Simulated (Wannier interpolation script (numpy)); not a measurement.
# How In turns charge current into spin current

In (space group I4/mmm, No. 139), a = 3.251 Å and c = 4.947 Å. PBE with spin–orbit coupling in Quantum ESPRESSO, Wannier interpolation from 6 × 6 × 6 to 120 × 120 × 120 k-points, with Fermi occupations at 300 K. In σ^z_xy the upper letter is the direction of the spin, the lower ones those of current and field. The unit, (ħ/e) S/cm, gives half the numbers of ħ/2e. Here x lies along a and z along c.

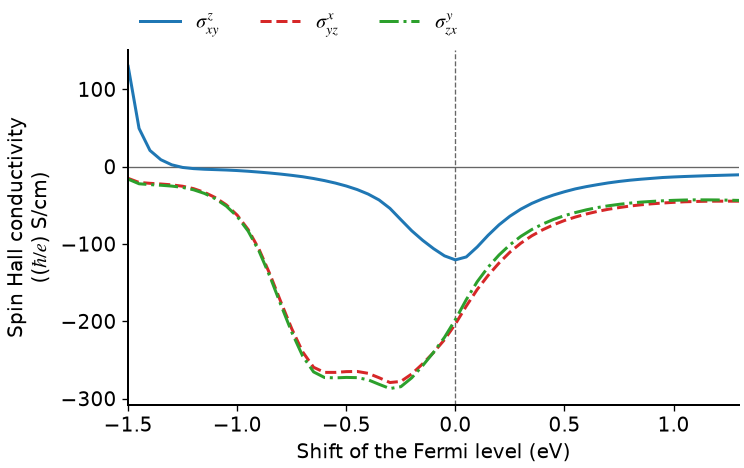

At the Fermi level the component σ^z_xy is −121 (ħ/e) S/cm. Within 0.1 eV to either side it lies between −121 and −104 (ħ/e) S/cm. σ^z_xy changes sign at about −1.25 eV. σ^z_xy lies farthest from zero at −1.50 eV, the edge of the range, with 130 (ħ/e) S/cm. Other potentials or Wannier functions can move such values by a tenth or more. Small kinks in the curve can come from the finite mesh. The other components shown are σ^x_yz = −204 and σ^y_zx = −198 (ħ/e) S/cm at the Fermi level, so the response depends on how spin and current lie to the crystal axes. The bands are held fixed while the Fermi level moves. Impurity scattering (skew scattering, side jump) isn't included.

Unless a measurement is named, the values are calculated.

Measured cost of this study's runs, whether or not they are used above (PBE, spin-orbit, In, 1 atom, cutoff 816.3 eV), on shared hosts:

| program | run | k-mesh | hardware | wall time |
| --- | --- | --- | --- | --- |
| Quantum ESPRESSO's pw.x | SCF | 9×9×9 | 4 MPI ranks of Intel Xeon at 2.70GHz | 16 s |
| Quantum ESPRESSO's pw.x | states at fixed density | 6×6×6 | 4 MPI ranks of Intel Xeon at 2.70GHz | 60 s |
| Wannier interpolation script | sums over meshes up to 120×120×120 | 6×6×6 | 4 threads of Intel Xeon at 2.70GHz | 13 s |

Each time is that of one step. Some steps read the files of earlier runs, which need not all be listed here.
